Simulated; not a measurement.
## Molecular dynamics, with input and output: C2H10BClOSi (part 1 of 3)

- system: C2H10BClOSi
- method: RKS PBE-d4/def2-SVP

The geometry comes from this level: PBE0-D4/def2-TZVP. Figures and captions count atoms from 1; the log counts them from 0 in places.

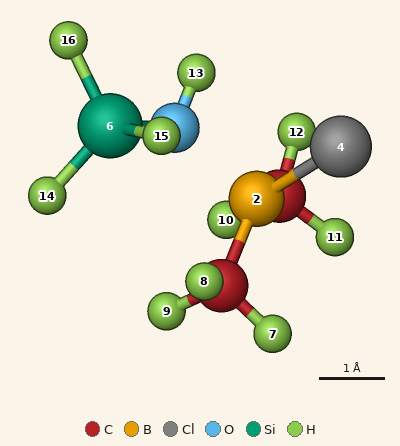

The input geometry (ball-and-stick view, seen at a tilt; atoms are numbered from 1 in the order of the input). Sticks are drawn by distance; a stretched bond gets none, so the picture shows separate pieces. Bond lengths as drawn: B–C 1.59 Å, B–Cl 1.87 Å, C–H 1.09 to 1.10 Å, H–O 0.96 Å, H–Si 1.47 to 1.48 Å and O–Si 1.71 Å.

## Results in brief

```csv
quantity,value
outcome,finished
mean temperature over the second half,179 K
trajectory,"50 steps, 50 fs"
ensemble,nvt_langevin
temperature in the input,300 K
time step,1 fs
potential energy (last step),−25337.1602 eV
mean-field energy (last step),−25336.7457 eV
dispersion energy (last step),−0.4145 eV
SCF solution under orbital rotations (last step),stable
largest force (length of the vector) (last step),1.567 eV/Å
dipole moment (last step),3.45 D
hardware,"4 threads of Arm Neoverse V2, 23 GiB of memory available, shared host"
wall time,86 s (CPU time 5.5 min)
peak memory,0.21 GiB
```

So short a trajectory is not equilibrated. The logged temperature at the start can lie below the typed one, since it is counted over all degrees of freedom. The temperature stays far from the 300 K of the thermostat over the second half: the run isn't equilibrated.

## Input
```yaml
crystal:
  periodic: [false, false, false]
  atoms:
    - {symbol: C, position_ang: [-1.157566, -0.987987, -0.301758]}
    - {symbol: B, position_ang: [0.166619, -0.592699, 0.480806]}
    - {symbol: C, position_ang: [1.477987, -1.454436, 0.255076]}
    - {symbol: Cl, position_ang: [-0.140459, -0.219088, 2.287094]}
    - {symbol: O, position_ang: [0.582516, 0.945879, -0.104823]}
    - {symbol: Si, position_ang: [-0.596310, 2.127445, -0.458439]}
    - {symbol: H, position_ang: [-1.482263, -1.971420, 0.049758]}
    - {symbol: H, position_ang: [-2.005821, -0.316336, -0.129528]}
    - {symbol: H, position_ang: [-0.994920, -1.072539, -1.381268]}
    - {symbol: H, position_ang: [1.714283, -1.566758, -0.807997]}
    - {symbol: H, position_ang: [1.331702, -2.458035, 0.664234]}
    - {symbol: H, position_ang: [2.358896, -1.042154, 0.758946]}
    - {symbol: H, position_ang: [1.329446, 1.249566, 0.424682]}
    - {symbol: H, position_ang: [-1.137393, 1.781873, -1.785820]}
    - {symbol: H, position_ang: [-1.634208, 2.155620, 0.588938]}
    - {symbol: H, position_ang: [0.164492, 3.398467, -0.495901]}
basis:
  gaussian: {orbitals: def2-SVP}
hamiltonian: {xc: {name: PBE}, dispersion: d4}
md: {timestep: 1 fs, n_steps: 50, ensemble: nvt_langevin, temperature: 300, initial_velocities: maxwell_boltzmann, friction: 0.01, seed: 206}
```

Run as:
```bash
dft run in.yaml --threads 4 --pin off --events-out ev --progress --plain --max-ram 11315MiB
```

## Output
```
Functional definition: PBE
  name "PBE"
  cite "Perdew, Burke & Ernzerhof, Phys. Rev. Lett. 77, 3865 (1996) doi:10.1103/PhysRevLett.77.3865"
  parent pbe
  parameter kappa = 0.804
  parameter beta = 0.06672455060314922
  exchange = pbe_x(kappa = kappa, mu = beta*pi^2/3)
  correlation = pbe_c(beta = beta)
1584 factors; their error is unknown
mean field evaluation 1: about -25321.6975 eV, gradient 8.1e1 eV
mean field evaluation 2: about -25287.7794 eV, gradient 1.4e2 eV
mean field evaluation 4: about -25336.7651 eV, gradient 1.2e1 eV
mean field evaluation 8: about -25337.0715 eV, gradient 1.7e-1 eV
mean field evaluation 16: about -25336.9948 eV, gradient 3.8e-4 eV
mean field -25336.99482657 eV, -931.1173858446 hartree, gradient 3.4e-5 eV, S^2 0.000000; 0 other end points of the search recorded, 0 dependent functions left out
the calculation of the forces begins
reference -25336.99486566 eV, -931.1173872811 hartree; 33, 33 occupied and 109, 109 virtual orbitals, 1584 factors
md step     0: t =     0.00 fs  T =   281.3 K  F+E_penalty+E_count = -25337.40899658 eV  E_kin = 0.581670 eV  (28 SCF iters)
these checks for a lower state are left out or cut short: starts, cluster_reference, orbital_swaps, neighbouring_geometries, increment
1584 factors; their error is unknown
mean field -25336.99119475 eV, -931.1172523775 hartree, gradient 2.2e-5 eV, S^2 0.000000; 0 other end points of the search recorded, 0 dependent functions left out
the calculation of the forces begins
reference -25336.99123380 eV, -931.1172538125 hartree; 33, 33 occupied and 109, 109 virtual orbitals, 1584 factors
md step     1: t =     1.00 fs  T =   279.5 K  F+E_penalty+E_count = -25337.40544362 eV  E_kin = 0.578029 eV  (30 SCF iters, 3 dispersion substeps)
[... from here on the SCF iterations and repeated set-up lines of each step are left out, up to the last step ...]
md step     2: t =     2.00 fs  T =   242.1 K  F+E_penalty+E_count = -25337.33562309 eV  E_kin = 0.500677 eV  (30 SCF iters, 3 dispersion substeps)
md step     3: t =     3.00 fs  T =   196.6 K  F+E_penalty+E_count = -25337.24423949 eV  E_kin = 0.406666 eV  (29 SCF iters, 3 dispersion substeps)
md step     4: t =     4.00 fs  T =   188.9 K  F+E_penalty+E_count = -25337.17962110 eV  E_kin = 0.390656 eV  (30 SCF iters, 3 dispersion substeps)
md step     5: t =     5.00 fs  T =   175.3 K  F+E_penalty+E_count = -25337.16780453 eV  E_kin = 0.362638 eV  (30 SCF iters, 3 dispersion substeps)
md step     6: t =     6.00 fs  T =   180.5 K  F+E_penalty+E_count = -25337.18256692 eV  E_kin = 0.373344 eV  (30 SCF iters, 3 dispersion substeps)
md step     7: t =     7.00 fs  T =   180.6 K  F+E_penalty+E_count = -25337.17004582 eV  E_kin = 0.373552 eV  (30 SCF iters, 3 dispersion substeps)
md step     8: t =     8.00 fs  T =   155.7 K  F+E_penalty+E_count = -25337.11531881 eV  E_kin = 0.322107 eV  (30 SCF iters, 3 dispersion substeps)
md step     9: t =     9.00 fs  T =   126.6 K  F+E_penalty+E_count = -25337.06110241 eV  E_kin = 0.261768 eV  (30 SCF iters, 3 dispersion substeps)
md step    10: t =    10.00 fs  T =   135.5 K  F+E_penalty+E_count = -25337.07587970 eV  E_kin = 0.280137 eV  (30 SCF iters, 3 dispersion substeps)
md step    11: t =    11.00 fs  T =   166.8 K  F+E_penalty+E_count = -25337.16633559 eV  E_kin = 0.344890 eV  (30 SCF iters, 3 dispersion substeps)
md step    12: t =    12.00 fs  T =   195.5 K  F+E_penalty+E_count = -25337.24681980 eV  E_kin = 0.404370 eV  (30 SCF iters, 3 dispersion substeps)
md step    13: t =    13.00 fs  T =   221.3 K  F+E_penalty+E_count = -25337.26823353 eV  E_kin = 0.457602 eV  (30 SCF iters, 3 dispersion substeps)
md step    14: t =    14.00 fs  T =   203.6 K  F+E_penalty+E_count = -25337.23872481 eV  E_kin = 0.421152 eV  (29 SCF iters, 3 dispersion substeps)
md step    15: t =    15.00 fs  T =   196.5 K  F+E_penalty+E_count = -25337.19256823 eV  E_kin = 0.406403 eV  (30 SCF iters, 3 dispersion substeps)
md step    16: t =    16.00 fs  T =   171.1 K  F+E_penalty+E_count = -25337.17219870 eV  E_kin = 0.353875 eV  (29 SCF iters, 3 dispersion substeps)
md step    17: t =    17.00 fs  T =   183.0 K  F+E_penalty+E_count = -25337.18950951 eV  E_kin = 0.378451 eV  (29 SCF iters, 3 dispersion substeps)
md step    18: t =    18.00 fs  T =   185.5 K  F+E_penalty+E_count = -25337.20921798 eV  E_kin = 0.383677 eV  (31 SCF iters, 3 dispersion substeps)
md step    19: t =    19.00 fs  T =   171.5 K  F+E_penalty+E_count = -25337.19131837 eV  E_kin = 0.354633 eV  (30 SCF iters, 3 dispersion substeps)
md step    20: t =    20.00 fs  T =   141.8 K  F+E_penalty+E_count = -25337.13740385 eV  E_kin = 0.293273 eV  (30 SCF iters, 3 dispersion substeps)
md step    21: t =    21.00 fs  T =   125.9 K  F+E_penalty+E_count = -25337.10188416 eV  E_kin = 0.260279 eV  (29 SCF iters, 3 dispersion substeps)
md step    22: t =    22.00 fs  T =   141.8 K  F+E_penalty+E_count = -25337.12544658 eV  E_kin = 0.293318 eV  (30 SCF iters, 3 dispersion substeps)
md step    23: t =    23.00 fs  T =   159.7 K  F+E_penalty+E_count = -25337.16430003 eV  E_kin = 0.330322 eV  (30 SCF iters, 3 dispersion substeps)
md step    24: t =    24.00 fs  T =   162.0 K  F+E_penalty+E_count = -25337.16818560 eV  E_kin = 0.335139 eV  (29 SCF iters, 3 dispersion substeps)
md step    25: t =    25.00 fs  T =   155.6 K  F+E_penalty+E_count = -25337.13200585 eV  E_kin = 0.321715 eV  (30 SCF iters, 3 dispersion substeps)
md step    26: t =    26.00 fs  T =   150.1 K  F+E_penalty+E_count = -25337.09450106 eV  E_kin = 0.310462 eV  (30 SCF iters, 3 dispersion substeps)
md step    27: t =    27.00 fs  T =   136.1 K  F+E_penalty+E_count = -25337.09546735 eV  E_kin = 0.281484 eV  (30 SCF iters, 3 dispersion substeps)
md step    28: t =    28.00 fs  T =   151.0 K  F+E_penalty+E_count = -25337.13884457 eV  E_kin = 0.312250 eV  (30 SCF iters, 3 dispersion substeps)
md step    29: t =    29.00 fs  T =   176.3 K  F+E_penalty+E_count = -25337.18827829 eV  E_kin = 0.364656 eV  (30 SCF iters, 3 dispersion substeps)
md step    30: t =    30.00 fs  T =   196.5 K  F+E_penalty+E_count = -25337.19760643 eV  E_kin = 0.406393 eV  (30 SCF iters, 3 dispersion substeps)
md step    31: t =    31.00 fs  T =   183.7 K  F+E_penalty+E_count = -25337.15582691 eV  E_kin = 0.379987 eV  (30 SCF iters, 3 dispersion substeps)
md step    32: t =    32.00 fs  T =   154.4 K  F+E_penalty+E_count = -25337.10668038 eV  E_kin = 0.319425 eV  (30 SCF iters, 3 dispersion substeps)
md step    33: t =    33.00 fs  T =   150.0 K  F+E_penalty+E_count = -25337.10362936 eV  E_kin = 0.310277 eV  (30 SCF iters, 3 dispersion substeps)
md step    34: t =    34.00 fs  T =   189.7 K  F+E_penalty+E_count = -25337.16311479 eV  E_kin = 0.392267 eV  (30 SCF iters, 3 dispersion substeps)
md step    35: t =    35.00 fs  T =   224.4 K  F+E_penalty+E_count = -25337.23147373 eV  E_kin = 0.464032 eV  (30 SCF iters, 3 dispersion substeps)
md step    36: t =    36.00 fs  T =   213.1 K  F+E_penalty+E_count = -25337.25049962 eV  E_kin = 0.440664 eV  (30 SCF iters, 3 dispersion substeps)
md step    37: t =    37.00 fs  T =   220.3 K  F+E_penalty+E_count = -25337.22555083 eV  E_kin = 0.455550 eV  (29 SCF iters, 3 dispersion substeps)
md step    38: t =    38.00 fs  T =   203.3 K  F+E_penalty+E_count = -25337.20385965 eV  E_kin = 0.420477 eV  (30 SCF iters, 3 dispersion substeps)
md step    39: t =    39.00 fs  T =   204.3 K  F+E_penalty+E_count = -25337.21396444 eV  E_kin = 0.422600 eV  (31 SCF iters, 3 dispersion substeps)
md step    40: t =    40.00 fs  T =   204.1 K  F+E_penalty+E_count = -25337.24492977 eV  E_kin = 0.422071 eV  (30 SCF iters, 3 dispersion substeps)
md step    41: t =    41.00 fs  T =   205.7 K  F+E_penalty+E_count = -25337.26909785 eV  E_kin = 0.425392 eV  (30 SCF iters, 3 dispersion substeps)
md step    42: t =    42.00 fs  T =   203.2 K  F+E_penalty+E_count = -25337.25143449 eV  E_kin = 0.420213 eV  (30 SCF iters, 3 dispersion substeps)
md step    43: t =    43.00 fs  T =   179.6 K  F+E_penalty+E_count = -25337.19518542 eV  E_kin = 0.371366 eV  (30 SCF iters, 3 dispersion substeps)
md step    44: t =    44.00 fs  T =   163.2 K  F+E_penalty+E_count = -25337.14832032 eV  E_kin = 0.337609 eV  (29 SCF iters, 3 dispersion substeps)
md step    45: t =    45.00 fs  T =   161.2 K  F+E_penalty+E_count = -25337.15564219 eV  E_kin = 0.333315 eV  (29 SCF iters, 3 dispersion substeps)
md step    46: t =    46.00 fs  T =   169.0 K  F+E_penalty+E_count = -25337.18074877 eV  E_kin = 0.349472 eV  (30 SCF iters, 3 dispersion substeps)
md step    47: t =    47.00 fs  T =   168.0 K  F+E_penalty+E_count = -25337.16968289 eV  E_kin = 0.347391 eV  (30 SCF iters, 3 dispersion substeps)
md step    48: t =    48.00 fs  T =   161.1 K  F+E_penalty+E_count = -25337.13505628 eV  E_kin = 0.333175 eV  (29 SCF iters, 3 dispersion substeps)
md step    49: t =    49.00 fs  T =   161.1 K  F+E_penalty+E_count = -25337.12674774 eV  E_kin = 0.333211 eV  (30 SCF iters, 3 dispersion substeps)
these checks for a lower state are left out or cut short: starts, cluster_reference, orbital_swaps, neighbouring_geometries, increment
1584 factors; their error is unknown
mean field -25336.74570736 eV, -931.1082308824 hartree, gradient 2.1e-5 eV, S^2 0.000000; 0 other end points of the search recorded, 0 dependent functions left out
the calculation of the forces begins
reference -25336.74574616 eV, -931.1082323081 hartree; 33, 33 occupied and 109, 109 virtual orbitals, 1584 factors
1584 factors; their error is unknown
mean field evaluation 416: about -25335.4838 eV, gradient 2.4e1 eV
mean field -25336.74570736 eV, -931.1082308824 hartree, gradient 2.1e-5 eV, S^2 0.000000; 1 other end points of the search recorded, 0 dependent functions left out
the calculation of the forces begins
reference -25336.74574616 eV, -931.1082323081 hartree; 33, 33 occupied and 109, 109 virtual orbitals, 1584 factors
md step    50: t =    50.00 fs  T =   176.1 K  F+E_penalty+E_count = -25337.16018485 eV  E_kin = 0.364246 eV  (30 SCF iters, 3 dispersion substeps)
```

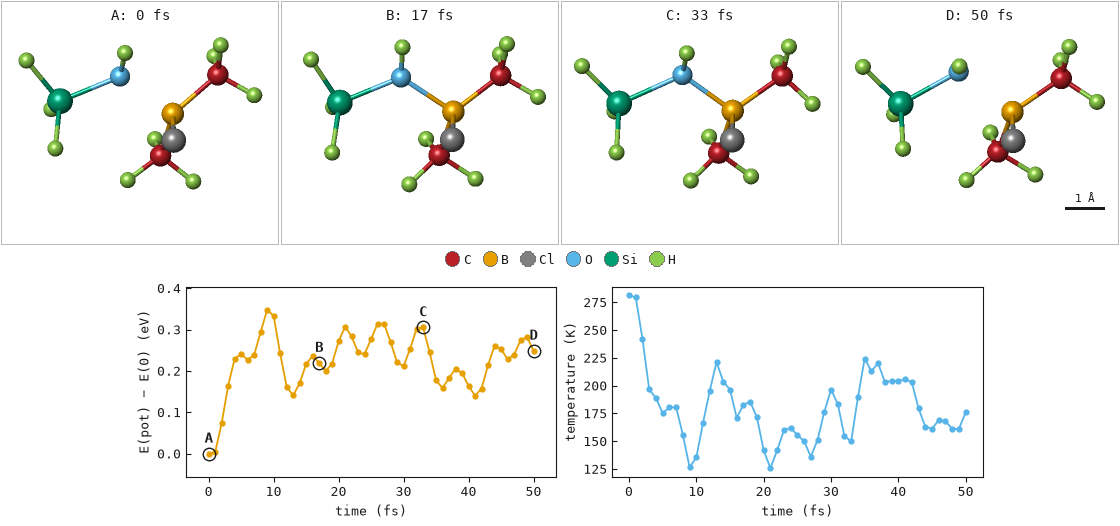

Frames of the molecular dynamics (ball-and-stick, seen at a tilt) above the curves, on which the letters mark them. The trajectory kept here has 51 frames over 50 fs. The temperature starts at 281 K, ranges from 126 to 281 K and averages 179 K over the second half. The potential energy ends 0.249 eV above its first value. After an unweighted best fit of the last frame on the first, the root-mean-square displacement is 0.20 Å, and H13 has moved furthest (0.43 Å).

```
Total energy: -25337.16022365 eV, -931.1234640751 hartree
Atom 0 at    -1.253293    -0.785527    -0.260532 Å, force    -0.645002    -1.320631    -0.542108 eV/Å
Atom 1 at     0.134769    -0.564161     0.473963 Å, force    -0.320790    -0.190844    -0.219878 eV/Å
Atom 2 at     1.215456    -1.684816     0.136490 Å, force     1.210682    -0.348048    -0.256585 eV/Å
Atom 3 at    -0.055223    -0.170086     2.323674 Å, force     0.262768     0.109359    -0.436891 eV/Å
Atom 4 at     0.701504     0.980552    -0.168067 Å, force     0.296224     0.001148     1.104201 eV/Å
Atom 5 at    -0.582067     2.147317    -0.418708 Å, force    -0.228431    -0.010948     0.841995 eV/Å
Atom 6 at    -1.543097    -1.859081     0.055526 Å, force     0.036422     1.185421    -0.400815 eV/Å
Atom 7 at    -2.123920    -0.124241    -0.037752 Å, force     0.165919    -0.147443     0.117896 eV/Å
Atom 8 at    -1.132118    -0.824475    -1.391784 Å, force    -0.071669    -0.033371     0.761678 eV/Å
Atom 9 at     1.349090    -1.909779    -0.986213 Å, force    -0.251530     0.289492     1.172921 eV/Å
Atom 10 at     0.957911    -2.649880     0.654845 Å, force    -0.192788     0.371242    -0.337908 eV/Å
Atom 11 at     2.242365    -1.475271     0.558470 Å, force    -0.410577     0.100347    -0.322607 eV/Å
Atom 12 at     1.113440     1.307724     0.680863 Å, force     0.226967    -0.349649    -0.479783 eV/Å
Atom 13 at    -1.289602     1.790307    -1.653144 Å, force    -0.227531    -0.065217    -0.331542 eV/Å
Atom 14 at    -1.367880     2.157670     0.883800 Å, force    -0.015256     0.043776    -0.511140 eV/Å
Atom 15 at     0.153024     3.425849    -0.529575 Å, force     0.164592     0.365366    -0.159433 eV/Å
Dipole moment:    -0.008504     0.602736    -0.389845 e Å
```

## Trajectory as extended XYZ (Å, eV, eV/Å), 29 of the 51 frames kept, from step=0 to step=50
```
16
Properties=species:S:1:pos:R:3:forces:R:3 step=0 time_fs=0.0 energy=-25337.40900 temperature=281.2
C    -1.1576   -0.9880   -0.3018    0.2656   0.1311   0.0681
B     0.1666   -0.5927    0.4808   -0.0370  -0.0504   0.1577
C     1.4780   -1.4544    0.2551   -0.2127   0.2118  -0.0293
Cl   -0.1405   -0.2191    2.2871   -0.0439   0.0937   0.2135
O     0.5825    0.9459   -0.1048    0.2388  -0.6771  -0.2692
Si   -0.5963    2.1274   -0.4584   -0.5408   0.4450  -0.1517
H    -1.4823   -1.9714    0.0498   -0.1572  -0.4790   0.1729
H    -2.0058   -0.3163   -0.1295   -0.4214   0.3097   0.0860
H    -0.9949   -1.0725   -1.3813    0.0603  -0.0579  -0.5313
H     1.7143   -1.5668   -0.8080    0.1278  -0.0728  -0.5173
H     1.3317   -2.4580    0.6642   -0.0751  -0.4944   0.2000
H     2.3589   -1.0422    0.7589    0.4350   0.1905   0.2504
H     1.3294    1.2496    0.4247    0.5678   0.1803   0.4114
H    -1.1374    1.7819   -1.7858   -0.1293  -0.0483  -0.3062
H    -1.6342    2.1556    0.5889   -0.2483   0.0296   0.2564
H     0.1645    3.3985   -0.4959    0.1704   0.2885  -0.0114
```
